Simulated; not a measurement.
## Phonon-limited resistivity of TaC (Fm-3m)

The plan: relax TaC (Fm-3m), check its phonons, and, if the lattice is stable, compute its Eliashberg function and ρ(T).

Method: DFT PBE, scalar-relativistic, plane waves, PAW; PAW set soft_1.

The experiments to compare with:

“Superconductivity and topological aspects of the rock-salt carbides NbC and TaC” (2020, arxiv:2006.02321) reports for TaC, by specific heat (pressed powder pellet): Sommerfeld coefficient γ (normal-state electronic specific-heat coefficient) 3.1 ± 0.8 mJ/(mol K²).

## (1) The structure

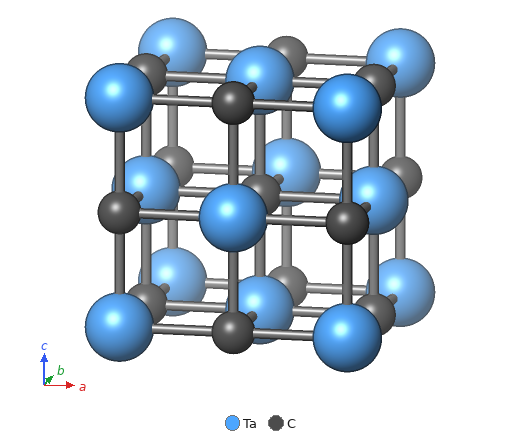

The cell as given, slightly off an axis (tantalum blue, carbon dark grey). This picture shows the conventional cell, with its axes. Some periodic images of atoms are drawn too.

## (2) Relaxing cell and atoms

The structure is brought to rest under this functional.

File input.yaml:

```yaml
crystal:
  lattice:
    - [0.0, 2.223, 2.223]
    - [2.223, 0.0, 2.223]
    - [2.223, 2.223, 0.0]
  atoms:
    - { symbol: Ta, position: [0.0, 0.0, 0.0] }
    - { symbol: C, position: [0.5, 0.5, 0.5] }
kpoints:
  mp_grid: { grid: [12, 12, 12] }
hamiltonian:
  xc: pbe
  pseudopotentials: { kind: paw, paw: { folder: soft_1 } }
scf:
  occupations: { method: gaussian, width: 0.1 }
output:
  forces: true
  stress: true
  eigenvalues: true
relax:
  adjacent_minimum: "off"
  f_tol: 0.005
  max_steps: 80
  cell: { stress_tol: 0.05 }
```

On the command line:

```console
> dft run input.yaml --threads 16 --pin off --max-ram 92160MiB --backend cuda --events-out ev --progress --plain --runs-dir out --max-vram 78GiB
```

Numbers of over 12 decimals in the logs are rounded to 6 here.

Log:

```text
Engine: dft, aarch64-unknown-linux-gnu
Pseudopotentials: kind: paw
Pseudopotential: Ta, paw, valence charge 13, recommended cutoff 420 eV (normal), soft_1/Ta.paw
Pseudopotential: C, paw, valence charge 4, recommended cutoff 420 eV (normal), soft_1/C.paw
Functional definition: PBE
  parameter kappa = 0.804
  parameter beta = 0.066725
  exchange = pbe_x(kappa = kappa, mu = beta*pi^2/3)
  correlation = pbe_c(beta = beta)
[...]
Crystal: 2 atoms, lattice volume = 21.971 Å³
Basis set: ecut = 420 eV, 411 PW (Γ), exchange–correlation on 48×48×48 points (8 copies of the dense FFT grid, shifted against one another)
Bands: 13, of which v1, the nominal top of the filled ones, is band 9 counted from 1 (8 counted from 0)
Symmetry: 48 space group operations
Space group: Fm-3m (ITA 225), of the structure as read, at distance tolerance 2.8e-5 Å
k-points: 72 of 1728
Non-local potential: Ta, projectors of the file, l = 0: 3, l = 1: 2, l = 2: 2, l = 3: 1
Non-local potential: C, projectors of the file, l = 0: 2, l = 1: 2, l = 2: 1
PAW form: soft (Blöchl's): semilocal exchange-correlation on the pseudo side does not see the compensation charge
PAW one-centre angular grid: Ta, 590 points (default); XC on 64 Gauss nodes
PAW one-centre angular grid: C, 110 points (default); XC on 64 Gauss nodes
Initial density: superposition of atomic densities (chi_scale 0.1, normalization cell, long waves kept (reshape's long-wave potential 0.00 eV rms))
Initial wavefunctions: pseudopotential atomic-orbital guess
[...]
Functional: x = pbe(κ = 0.804, μ = 0.219515), c = pbe(β = 0.066725)
SCF iter   1: F=—  HF=-10186.350516 eV  |F-HF|=—  |Δ(HF+E_count)|=         —  Δρ=1.12e-1  dr2=3.89e0  ethr=3.10e-3  ⟨swp⟩=5.0  Hψ=4593  notcnv=0
preconditioner: auto → none  [metal: Δε(μ)=0.069 eV  Ē_g=11.141 eV  σ=0.100 eV  W_gap=0.37  n_scr=8 (ndim 8)  ℏωp=23.8 eV  f_vac=0.000  D(μ)=0.54/eV (n_scr^D=0)  sad-step TF]
SCF iter   2: F=—  HF=-10185.842226 eV  |F-HF|=—  |Δ(HF+E_count)|=   5.08e-1  Δρ=7.73e-2  dr2=1.87e0  ethr=3.10e-3  ⟨swp⟩=2.0  Hψ=1793  notcnv=0
[...]
SCF iter   7: F=-10185.363819 eV  HF=-10185.363819 eV  |F-HF|=1.17e-9  |Δ(HF+E_count)|=   7.98e-8  Δρ=2.60e-6  dr2=1.48e-9  ethr=5.88e-10  ⟨swp⟩=5.0  Hψ=4728  notcnv=0
SCF 1 converged in 7 iterations: F = -10185.363819 eV  dr2 = 1.48e-9
  greatest PAW one-centre occupation: 0.999 electrons in one spin orbital (limit 2), on the Ta atom at site 0 (counted from 0), in its partial waves of l = 0
relax step   1: F+E_penalty+E_count = -10185.36381862 eV  Δ(F+E_penalty+E_count) = +0.000e0 eV  max|allowed force component| = 9.650e-25 eV/Å  Δτ_max = 0.0000 Å  P = +6.798 GPa  Ω = 21.971 Å³  (7 SCF iters, dr2 threshold 1.00e-7 eV, accepted)
[...]
Crystal: 2 atoms, lattice volume = 22.665 Å³
Basis set: ecut = 420 eV, 459 PW (Γ), exchange–correlation on 48×48×48 points (8 copies of the dense FFT grid, shifted against one another)
[...]
iter 1 solved again at ethr=6.19e-5 eV; its pass at ethr=3.10e-3 eV (dr2=1.05e-2 eV) is discarded
SCF iter   1: F=—  HF=-10185.372079 eV  |F-HF|=—  |Δ(HF+E_count)|=         —  Δρ=6.00e-3  dr2=1.03e-2  ethr=6.19e-5  ⟨swp⟩=1.0  Hψ=5583  notcnv=0
preconditioner: auto → none  [metal: Δε(μ)=0.036 eV  Ē_g=10.068 eV  σ=0.100 eV  W_gap=0.20  n_scr=8 (ndim 8)  ℏωp=23.4 eV  f_vac=0.000  D(μ)=1.02/eV (n_scr^D=14)]
SCF iter   2: F=—  HF=-10185.369778 eV  |F-HF|=—  |Δ(HF+E_count)|=   2.30e-3  Δρ=2.06e-3  dr2=1.31e-3  ethr=6.08e-5  ⟨swp⟩=1.8  Hψ=1081  notcnv=0
[...]
SCF iter   6: F=-10185.369479 eV  HF=-10185.369479 eV  |F-HF|=9.09e-12  |Δ(HF+E_count)|=  6.71e-10  Δρ=1.59e-7  dr2=7.76e-12  ethr=3.77e-12  ⟨swp⟩=1.4  Hψ=2612  notcnv=0
SCF 2 converged in 6 iterations: F = -10185.369479 eV  dr2 = 7.76e-12
relax step   2: F+E_penalty+E_count = -10185.36947922 eV  Δ(F+E_penalty+E_count) = -5.661e-3 eV  max|allowed force component| = 4.481e-25 eV/Å  Δτ_max = 0.0000 Å  P = -3.528 GPa  Ω = 22.665 Å³  energy of the carried Pulay correction = -8.229e-4 eV  (6 SCF iters, dr2 threshold 2.00e-7 eV, accepted)
[...]
Crystal: 2 atoms, lattice volume = 22.423 Å³
[...]
iter 1 solved again at ethr=7.04e-6 eV; its pass at ethr=3.10e-3 eV (dr2=1.20e-3 eV) is discarded
[...]
SCF iter   6: F=-10185.372537 eV  HF=-10185.372537 eV  |F-HF|=7.28e-12  |Δ(HF+E_count)|=  9.64e-11  Δρ=5.83e-8  dr2=9.75e-13  ethr=1.00e-12  ⟨swp⟩=1.0  Hψ=2613  notcnv=0
SCF 3 converged in 6 iterations: F = -10185.372537 eV  dr2 = 9.75e-13
relax step   3: F+E_penalty+E_count = -10185.37253731 eV  Δ(F+E_penalty+E_count) = -3.058e-3 eV  max|allowed force component| = 3.231e-27 eV/Å  Δτ_max = 0.0000 Å  P = -0.113 GPa  Ω = 22.423 Å³  energy of the carried Pulay correction = -5.389e-4 eV  (6 SCF iters, dr2 threshold 2.00e-7 eV, accepted)
[...]
relax step   4: F+E_penalty+E_count = -10185.37254924 eV  Δ(F+E_penalty+E_count) = -1.193e-5 eV  max|allowed force component| = 5.278e-26 eV/Å  Δτ_max = 0.0000 Å  P = -0.001 GPa  Ω = 22.415 Å³  energy of the carried Pulay correction = -5.297e-4 eV  (6 SCF iters, dr2 threshold 3.22e-8 eV, accepted)
[...]
iter 1 solved again at ethr=2.01e-9 eV; its pass at ethr=3.10e-3 eV (dr2=3.42e-7 eV) is discarded
SCF iter   1: F=—  HF=-10185.373122 eV  |F-HF|=—  |Δ(HF+E_count)|=         —  Δρ=6.76e-5  dr2=1.53e-7  ethr=2.01e-9  ⟨swp⟩=3.7  Hψ=7751  notcnv=0
[...]
SCF iter   2: F=—  HF=-10185.373122 eV  |F-HF|=—  |Δ(HF+E_count)|=   3.33e-7  Δρ=3.32e-5  dr2=3.02e-8  ethr=9.00e-10  ⟨swp⟩=2.0  Hψ=1301  notcnv=0
SCF iter   3: F=—  HF=-10185.373122 eV  |F-HF|=—  |Δ(HF+E_count)|=   7.19e-8  Δρ=2.80e-6  dr2=2.58e-10  ethr=1.78e-10  ⟨swp⟩=2.6  Hψ=1499  notcnv=0
iter 4 did not close the SCF: its close was put off for the readings that it lacked (scf_convergence_deferred on its scf_iter line)
[...]
iter 7 did not close the SCF: its close was put off for the readings that it lacked (scf_convergence_deferred on its scf_iter line)
SCF iter   7: F=-10185.373122 eV  HF=-10185.373122 eV  |F-HF|=1.82e-12  |Δ(HF+E_count)|=  1.82e-12  Δρ=6.30e-10  dr2=4.66e-17  ethr=1.00e-12  ⟨swp⟩=1.0  Hψ=936  notcnv=0
SCF iter   8: F=-10185.373122 eV  HF=-10185.373122 eV  |F-HF|=3.64e-12  |Δ(HF+E_count)|=  5.46e-12  Δρ=8.92e-11  dr2=1.22e-18  ethr=1.00e-12  ⟨swp⟩=1.5  Hψ=2217  notcnv=0
SCF 5 converged in 8 iterations: F = -10185.373122 eV  dr2 = 1.22e-18
relax step   5: F+E_penalty+E_count = -10185.37312159 eV  Δ(F+E_penalty+E_count) = -5.724e-4 eV  max|allowed force component| = 2.551e-29 eV/Å  Δτ_max = 0.0000 Å  P = +0.027 GPa  Ω = 22.415 Å³  stress off target by 2.65e-2 GPa  SCF on the basis re-selected at this cell (its energy is not comparable with the rows above)  (8 SCF iters)
basis re-selected at this cell: Δ(F+E_penalty+E_count) = -5.724e-4 eV, ΔP = +0.027 GPa vs the last step (what re-selecting the basis moved, of the pressure what is left beyond the Pulay correction that the steps carried, after the strain that the cell walked since its last selection, with what the two solves' SCF thresholds leave and, on support functions, any second-order correction that the steps lacked; it is no m [...]
SCF converged after 8 iterations
Free energy (F): -10185.373122 eV
Harris-Foulkes:  -10185.373122 eV  (|F-HF|=3.64e-12)
Internal energy: -10185.368002 eV  (E = F + TS)
E sigma→0 (E₀):  -10185.370562 eV
Entropy (-TS):   -0.005119 eV (-2.560 meV/atom)
Fermi energy:    19.597972 eV
--- Per-component energies (eV) ---
  E_band       = -70.735709
  E_kinetic    = 479.338248
  E_local      = -554.440038  (includes V_loc(G=0)·N_el)
  E_nonlocal   = 12.565707
  E_hartree    = 197.726072
  E_xc         = -369.203151
  E_vxc        = -292.925208  (∫ρ·V_xc dr)
  E_paw        = -8404.609719  (= ΣΔE_a)
  E_vpaw       = -110.726682  (= ΣTr[D̂ρ^β])
  E_aug_tail   = 0.000121  (compensation charges beyond the density's cutoff)
  E_ewald      = -1546.745241
  E_smearing   = -0.005119  (= −TS)
  E_closure    = -0.000000  (closes the sum)
  Σ components = -10185.373122   (vs F -10185.373122, Δ=0.00e0)
--- Forces (eV/Å), atoms counted from 1 ---
  atom   1  Ta     0.00000000     0.00000000    -0.00000000
  atom   2  C     -0.00000000     0.00000000    -0.00000000
  max |Σ_I F_I| component: 3.76e-29 eV/Å
--- Stress (GPa, compression-positive) ---
        0.026502       0.000000      -0.000000
        0.000000       0.026502       0.000000
       -0.000000      -0.000000       0.026502
  P = ⅓ Tr σ = 0.0265 GPa (0.265 kbar)
--- Band table (eV; the first three rows and the last of 72) ---
  k-point 0: bands = [... 5 lower, 18.3216, 18.3216, 18.3216, 19.1230, 19.1230, 19.1230, 20.2768, 20.2768]
  k-point 1: bands = [... 5 lower, 17.3912, 17.7906, 17.7906, 18.8018, 18.8018, 19.6426, 21.5100, 21.5100]
  k-point 2: bands = [... 5 lower, 15.9400, 16.5974, 16.5974, 19.2563, 19.2563, 20.1311, 23.3582, 23.3582]
  k-point 71: bands = [... 5 lower, 14.3832, 14.6686, 14.6686, 21.2070, 21.2070, 23.6621, 24.4952, 25.8639]
--- Relaxed structure (4 steps of the walk, 4 accepted, 1 SCFs on fresh bases) ---
  F+E_penalty+E_count = -10185.37312159 eV   max|allowed force component| = 2.551e-29 eV/Å   (the final SCF, on the basis selected at the relaxed cell)
  cell:  # Å, volume = 22.4151 Å³
    - [0, 2.237879, 2.237879]
    - [2.237879, 0, 2.237879]
    - [2.237879, 2.237879, 0]
  atoms:
    - { symbol: Ta, position: [0, 0, 0] }
    - { symbol: C, position: [0.5, 0.5, 0.5] }
```

Run time: 2.8 s. Hardware: 1 × NVIDIA GB200 with 16 threads of Arm Neoverse V2, shared host; peak memory 1 GiB.

Step by step:

| step | energy less that of the first step (eV) | largest force component (eV/Å) | pressure (GPa) | volume (Å³) |
| --- | --- | --- | --- | --- |
| 1 | 0.0000 | 0.0000 | 6.80 | 21.97 |
| 2 | -0.0057 | 0.0000 | -3.53 | 22.66 |
| 3 | -0.0087 | 0.0000 | -0.11 | 22.42 |
| 4 | -0.0087 | 0.0000 | 0.00 | 22.42 |
| 5* | -0.0093 | 0.0000 | 0.03 | 22.42 |

Relaxation steps marked * repeat the geometry before them on a plane-wave basis chosen anew for their cell, so energy and pressure can jump there.

The run keeps the 48 symmetry operations that it works with, so distortions that break them were not tested.

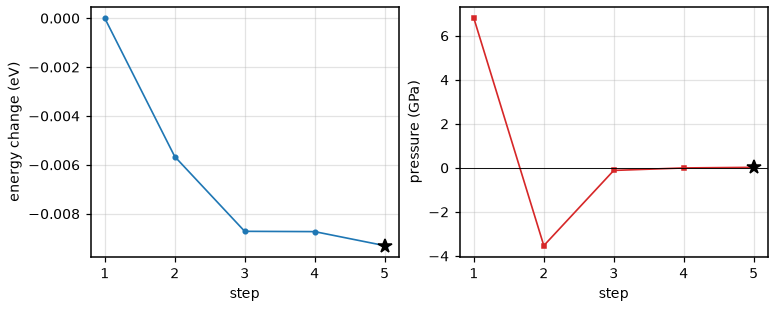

Energy and pressure along the relaxation. Stars mark steps on a basis chosen anew.

| conventional cell, symmetrised | before | after | change |
| --- | --- | --- | --- |
| a (Å) | 4.446 | 4.476 | +0.7 % |
| b (Å) | 4.446 | 4.476 | +0.7 % |
| c (Å) | 4.446 | 4.476 | +0.7 % |
| volume (Å³/atom) | 10.99 | 11.21 | +2.0 % |

Final coordinates:

```cif
data_structure
_symmetry_space_group_name_H-M 'P 1'
_symmetry_Int_Tables_number 1
_cell_length_a 3.1648
_cell_length_b 3.1648
_cell_length_c 3.1648
_cell_angle_alpha 60.000
_cell_angle_beta 60.000
_cell_angle_gamma 60.000
_cell_volume 22.42
loop_
_atom_site_label
_atom_site_type_symbol
_atom_site_fract_x
_atom_site_fract_y
_atom_site_fract_z
_atom_site_occupancy
Ta1 Ta 0.00000 0.00000 0.00000 1
C2 C 0.50000 0.50000 0.50000 1
```

This step gave:

```
pressure          : 0.02650 GPa
volume per atom   : 11.21 Å³/atom
metallic on mesh  : yes
gap on the k-mesh : 0 eV
```

The largest force is now zero by symmetry and the largest stress component 0.027 GPa, small enough for phonons.

## (3) Coupling and resistivity: q 3×3×3, k 9×9×9, scattering 12×12×12

Phonons, couplings and the Boltzmann equation in one run.

File input.yaml:

```yaml
crystal:
  lattice:
    - [0.0, 2.2378791417, 2.2378791417]
    - [2.2378791417, 0.0, 2.2378791417]
    - [2.2378791417, 2.2378791417, 0.0]
  atoms:
    - { symbol: Ta, position: [0.0, 0.0, 0.0] }
    - { symbol: C, position: [0.5, 0.5, 0.5] }
kpoints:
  mp_grid: { grid: [9, 9, 9] }
hamiltonian:
  xc: pbe
  pseudopotentials: { kind: paw, paw: { folder: soft_1 } }
scf:
  occupations: { method: methfessel_paxton, width: 0.2 }
output:
  eigenvalues: true
phonons:
  method: dfpt
  qmesh: [3, 3, 3]
  temperatures: { t_max: 1000, t_step: 50 }
  qpath:
    path:
      - [[0.0, 0.0, 0.0], [0.5, 0.0, 0.5], [0.625, 0.25, 0.625]]
      - [[0.375, 0.375, 0.75], [0.0, 0.0, 0.0], [0.5, 0.5, 0.5], [0.5, 0.25, 0.75], [0.5, 0.0, 0.5]]
    npoints: 6
  electrical_resistivity:
    mesh: [12, 12, 12]
    temperatures: [20.0, 50.0, 80.0, 100.0, 150.0, 200.0, 273.0, 300.0, 400.0, 500.0, 600.0, 800.0]
  superconductivity: { mesh: [12, 12, 12] }
```

Log:

```text
[the first part of the log is left out]
  E_kinetic    = 479.346049
  E_local      = -554.380550  (includes V_loc(G=0)·N_el)
  E_nonlocal   = 12.560126
  E_hartree    = 197.676368
  E_xc         = -369.200984
  E_vxc        = -292.922049  (∫ρ·V_xc dr)
  E_paw        = -8404.614512  (= ΣΔE_a)
  E_vpaw       = -110.732899  (= ΣTr[D̂ρ^β])
  E_aug_tail   = 0.000121  (compensation charges beyond the density's cutoff)
  E_ewald      = -1546.745241
  E_smearing   = -0.006059  (= −TS)
  E_closure    = 0.000000  (closes the sum)
  Σ components = -10185.364682   (vs F -10185.364682, Δ=0.00e0)
--- Band table (eV; the first three rows and the last of 35) ---
  k-point 0: bands = ["-49.1815", "-15.4316", "-15.4316", "-15.4316", "4.9191", "18.3165", "18.3165", "18.3165", "19.1364", "19.1364", "19.1364", "20.2714", "20.2714", "26.0080", "29.4157", "43.2279", "43.2279"]
  k-point 1: bands = ["-49.1765", "-15.5156", "-15.4401", "-15.4401", "5.2557", "16.9296", "17.3961", "17.3961", "18.8967", "18.8967", "19.8275", "22.1053", "22.1053", "26.6526", "30.2471", "40.1455", "41.3762"]
  k-point 2: bands = ["-49.1636", "-15.7228", "-15.4614", "-15.4614", "6.1879", "14.9364", "15.8938", "15.8938", "19.7543", "19.7543", "20.4414", "24.6576", "24.6576", "27.8455", "31.9770", "37.1964", "37.9493"]
  k-point 34: bands = ["-49.1246", "-15.8992", "-15.8150", "-15.6575", "7.9066", "13.9368", "14.6754", "14.9963", "20.6644", "21.6297", "23.6505", "24.6253", "26.2139", "31.5344", "32.1579", "33.1467", "35.8983"]
--- Phonons (Γ-DFPT): 2 representative perturbations + reference (Σ response iterations 10) ---
  ASR residual: 1.331e-4 → 0.000e0 eV/Å²; symmetrization residual: 2.881e-12 eV/Å²
  ASR residual per site (eV/Å²): 1.33e-4 3.80e-5
  Γ frequencies (cm⁻¹): 0.00 0.00 0.00 546.99 546.99 546.99
--- Phonons (arbitrary-q DFPT): 4 irreducible q on the 3×3×3 mesh ---
  q = [0.0000, 0.0000, 0.0000] (star 1, of the zone-centre solve; hermiticity 7.80e-14, symmetrization 2.32e-13): 0.00 0.00 0.00 546.99 546.99 546.99
  q = [0.0000, 0.0000, 0.3333] (star 8, 2 solved perturbations in 405 linear systems a pass and spin channel, the states on 165 of 729 k-point pairs; hermiticity 2.36e-12, symmetrization 3.16e-13): 106.46 106.46 175.91 598.26 598.26 654.32
  q = [0.0000, 0.3333, 0.3333] (star 6, 4 solved perturbations in 360 linear systems a pass and spin channel, the states on 135 of 729 k-point pairs; hermiticity 3.51e-12, symmetrization 1.97e-13): -40.94 130.47 130.47 556.95 556.95 562.51
  q = [0.0000, 0.3333, -0.3333] (star 12, 4 solved perturbations in 630 linear systems a pass and spin channel, the states on 225 of 729 k-point pairs; hermiticity 2.85e-12, symmetrization 9.26e-15): 88.93 112.00 160.02 571.98 594.44 614.93
  sum rule: each row above includes the acoustic sum rule's correction from the zone centre's row sums; it moved no ω² by more than (0.93 cm⁻¹)²
  mesh force constants: q→R imaginary residual 0.00e0; ASR residual 1.331e-4 → 0.000e0 eV/Å²; symmetrization residual 1.066e-14 eV/Å²
  interpolated dispersion: 38 rows × 6 modes
  density of states and harmonic sums: on the 24×24×24 q-mesh, interpolated from the force constants of a 3×3×3 supercell (no non-analytic term)
  largest difference from the sums on the solved wave vectors: F 7.29e-2 eV, S 1.01e-4 and C_V 2.78e-5 eV/K
  zero-point energy: 0.131537 eV/cell   skipped modes (ω ≤ 0): 12, of them read as no rigid motion or as one in doubt: 9 (1.042e-2 modes/cell left out, lowest -40.94 cm⁻¹)   left out of the sums: 1.77e-3 of the cell's modes: C_V's classical limit lies that fraction below 3 k_B per atom; for a crystal, a wire or a layer, F and S can be off by more, and a phonons.interpolated_qmesh denser along its periods is the remedy for the sampling
```

Wall time 2.2 s (1 × NVIDIA GB200 with 16 threads); peak memory 1.2 GiB.

The run ended with an error.

The program's message: “electrical resistivity: the mode of lowest frequency at the wavevector [0.0000, 0.3333, 0.3333] is imaginary, -40.94 cm⁻¹ (written negative): the force constants describe an unstable lattice; relax th …”

The run stops because a mode is imaginary on the scattering mesh, where no scattering rate is defined; denser k meshes, other smearings and, between solved wavevectors, finer q meshes show whether the instability is real.

(Part 1 of 3 ends here.)

[Logs are printed without paths, hosts, clocks, repeated set-up lines and the standing remarks that a program may print on its own settings, such as how far it seeks lower states.]

[Hosts, paths, dates, database ids (printed as entryN), source tags and the programs' standing remarks are cut or masked in the printed files.]
